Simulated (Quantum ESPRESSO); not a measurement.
# Phonons of Ba

Barium (Ba, space group Im3̄m, No. 229), a = 5.029 Å. Frequencies computed with PBE in Quantum ESPRESSO by density-functional perturbation theory on 4 × 4 × 4 wavevectors, at the computed lattice constants. The density of states is smoothed a little.

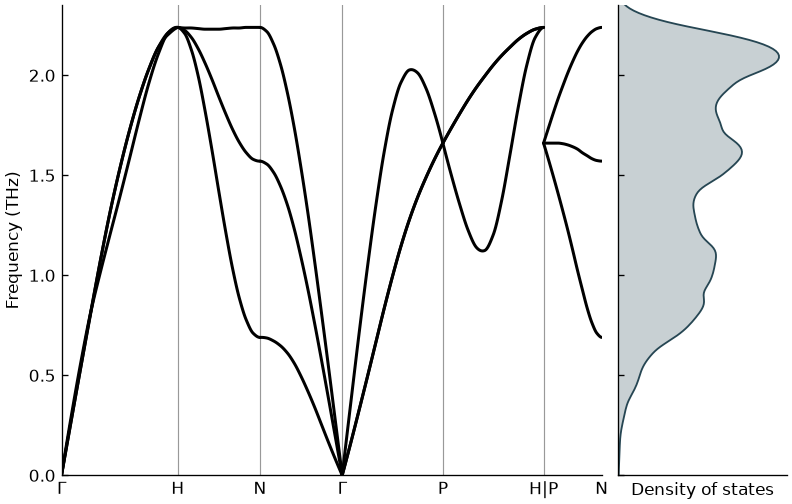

There is one atom in the primitive cell, so all three branches are acoustic. Half of the modes lie below 1.56 THz, and the density of states is highest near 2.10 THz. Along Γ–P, for example, the two lowest branches coincide: they are the transverse acoustic pair, which reaches 1.66 THz at P. At 300 K the thermal energy kT corresponds to 6.25 THz; the harmonic heat capacity then reaches 99 % of the classical 3R per mole of atoms.

Measured cost of this study's runs, whether or not they are used above (PBE, Ba, 1 atom, k-mesh 12×12×12, cutoff 63 Ry), on shared hosts:

| program | run | q-mesh | hardware | wall time |
| --- | --- | --- | --- | --- |
| Quantum ESPRESSO's pw.x | SCF | – | 4 MPI ranks of Arm Neoverse V1 | 12 s |
| Quantum ESPRESSO's ph.x | phonons by linear response | 4×4×4 | 4 MPI ranks of Arm Neoverse V1 | 60 min |
| Quantum ESPRESSO's matdyn.x | phonon dispersion | 4×4×4 | 1 thread of Arm Neoverse V1 | 0.45 s |

Each time is that of one step. Some steps read the files of earlier runs, which need not all be listed here.

[This study's Quantum ESPRESSO runs used version 7.5.]
